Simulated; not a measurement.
Ge₈N (distorted or defective cell)

The calculation's input:

```
crystal:
  lattice:
    - [5.6214248924, 0.0, 0.0]
    - [0.0, -5.6214248924, 0.0]
    - [0.0, 0.0, -5.6214248924]
  atoms:
    - { symbol: Ge, position: [0.5, 0.0, 0.0] }
    - { symbol: Ge, position: [0.0, 0.5, 0.0] }
    - { symbol: Ge, position: [0.0, 0.0, 0.5] }
    - { symbol: Ge, position: [0.5, 0.5, 0.5] }
    - { symbol: Ge, position: [0.75, 0.75, 0.75] }
    - { symbol: Ge, position: [0.25, 0.25, 0.75] }
    - { symbol: Ge, position: [0.25, 0.75, 0.25] }
    - { symbol: Ge, position: [0.75, 0.25, 0.25] }
    - { symbol: "N", position: [1.5833333333, 0.375, 0.875] }
basis:
  ecutwfc: 420
kpoints:
  mp_grid: { grid: [6, 6, 6] }
hamiltonian:
  xc: lda
  pseudopotentials: { kind: paw, paw: { folder: soft_1 } }
scf:
  occupations: { method: gaussian, width: 0.15 }
output:
  forces: true
  stress: true
  eigenvalues: true
  write_density: true
  write_potential: true
  elf: true
  volumetric_format: npy
```

Command:

```sh
dft run input.yaml --threads 4 --pin off --max-ram 8192MiB --backend cpu --events-out ev --progress --plain --runs-dir out
```

Not relaxed (largest force 1.0 eV/Å); computed without spin polarisation; PAW files of the earlier set (soft_1).

Computed with DFT LDA, scalar-relativistic, plane waves, PAW.

The density is the valence pseudo-density of a PAW calculation; it isn't the true density close to the nuclei.

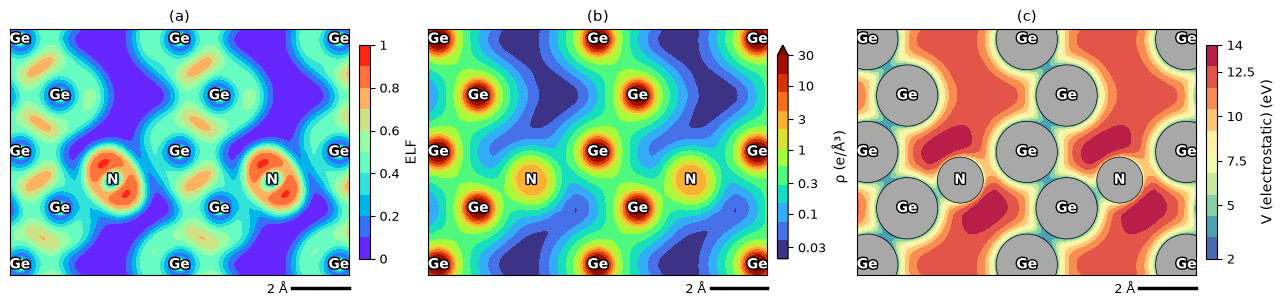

Figure 1. (a) ELF; (b) valence charge density (pseudo); (c) electrostatic potential (local pseudopotential plus Hartree) felt by an electron on the (011̄) plane of the calculation cell. Grey discs cover the atomic cores in the potential map.

### Read the bonding off the picture.

- Atoms in the plane: Ge and N.
- Ge–N (2.12 Å): the density is about 0.54 e/Å³ at the midpoint; the ELF peaks at about 0.75 in the valence shell of N, 0.6 Å from its nucleus, and is about 0.40 at the midpoint.
- Ge–Ge (2.43 Å): ρ at the midpoint is about 0.52 e/Å³; the ELF peaks at about 0.80 between the atoms.
- Between the atoms the lowest density in this plane is 0.01 e/Å³.
- The features right at Ge lie inside the PAW spheres, where the map follows smoothed inner orbitals and isn't to be read closely.
- Outside the cores the potential energy rises away from the atoms and is highest about 1.4 Å from the nearest atoms; its zero is arbitrary.

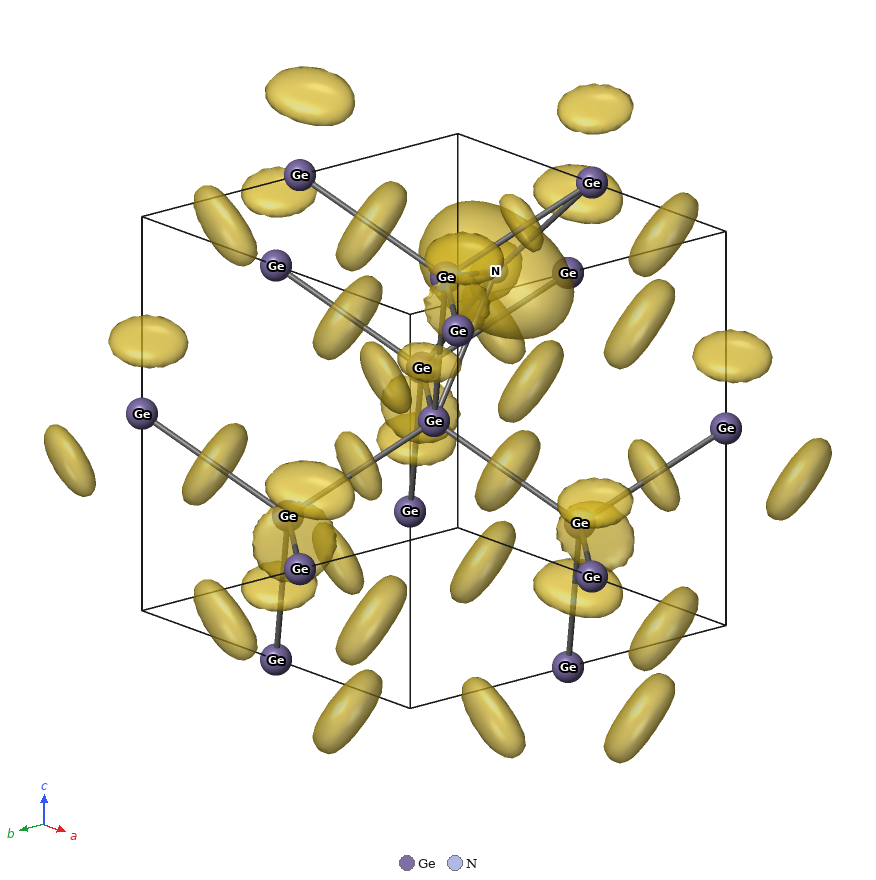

Figure 2. Isosurface of the ELF at 0.65 (yellow), seen at an oblique angle. Only the valence region is drawn (cores and ρ < 0.01 e/Å³ removed). Sticks mark near contacts.

### What do the ELF domains correspond to?

At this value the surface marks out 14 regions between bonded Ge–Ge atoms, one region wrapped around N (its valence shell) and two pockets between the atoms, centred on no nucleus (multi-centre or interstitial), counted in one cell of 9 atoms. Any copies at cell faces, edges or corners count once.

### Metal or insulator at this level of theory?

It is gapless in this calculation (a metal or semimetal).

The LDA single point behind this (9 atoms in its input) needed 16 s (wall time) on 4 threads of Intel Xeon 6975P-C (Granite Rapids), with a peak memory of 0.95 GiB. The host was shared, so the time is rough. The program was a development build.
